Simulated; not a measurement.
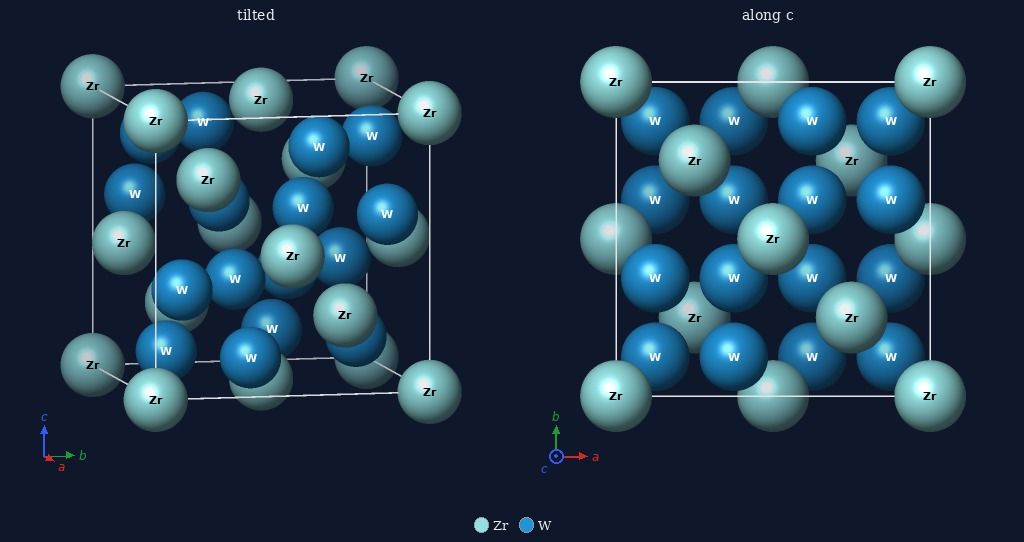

Crystal structure, spheres-only style, seen slightly off an axis and along the c axis. The parallelepiped is the conventional unit cell. Cell: a = 7.65 Å, b = 7.65 Å, c = 7.65 Å, α = 90.00°, β = 90.00°, γ = 90.00°.

It goes back to a structure as deposited in the Crystallography Open Database. Earlier steps of the study, as a rule a relaxation of our own, may have changed the cell and positions, so they can lie some per cent off the listed ones. It was the input of a calculation with the program.

**Describe the arrangement of the atoms.**

Its composition is ZrW$_{2}$. The atoms follow space group Fd-3m (No. 227); the Bravais lattice is face-centred cubic. The prototype is cubic Laves phase (C15, MgCu₂ type). Counting shared atoms by their share gives 8 Zr, 16 W, or 24 atoms. Every Zr atom has twelve W and four Zr (about 3.2 Å to W, 3.3 Å to Zr) as neighbours. The coordination shell of W holds six Zr and six W (about 3.2 Å to Zr, 2.7 Å to W).

Setup: unnamed code, DFT PBE, scalar-relativistic, plane waves, PAW; E_cut = 420 eV, k-points about 0.18 Å⁻¹ apart, Gaussian smearing of 0.1 eV, no spin polarisation.

**What does the calculation say: metal or gapped?**

A metal: bands cross the Fermi level.

**How are the electrons shared out in a Bader analysis?**

Zr +1.39 e; W -0.70 e.

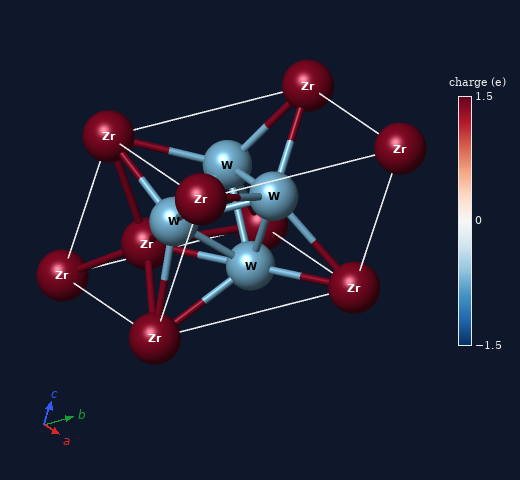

The atoms coloured by those charges. The run's cell of 6 atoms is drawn, so axes and origin can differ from the first picture.

**Do the forces and the stress vanish for this geometry?**

Yes. All forces vanish to within 0.01 eV/Å. The pressure is 0.0 GPa, close to zero.

Time and hardware: the PBE single point behind this (6 atoms in its input) needed 3.3 min on one thread of Intel Xeon at 2.5 GHz (Skylake/Cascade Lake), with a peak memory of 0.6 GiB. Command: `dft run input.yaml --threads 1 --pin off --max-ram 2560MiB --backend cpu --events-out ev --progress --plain --runs-dir out`. The host was shared with other jobs. The program was a development build.
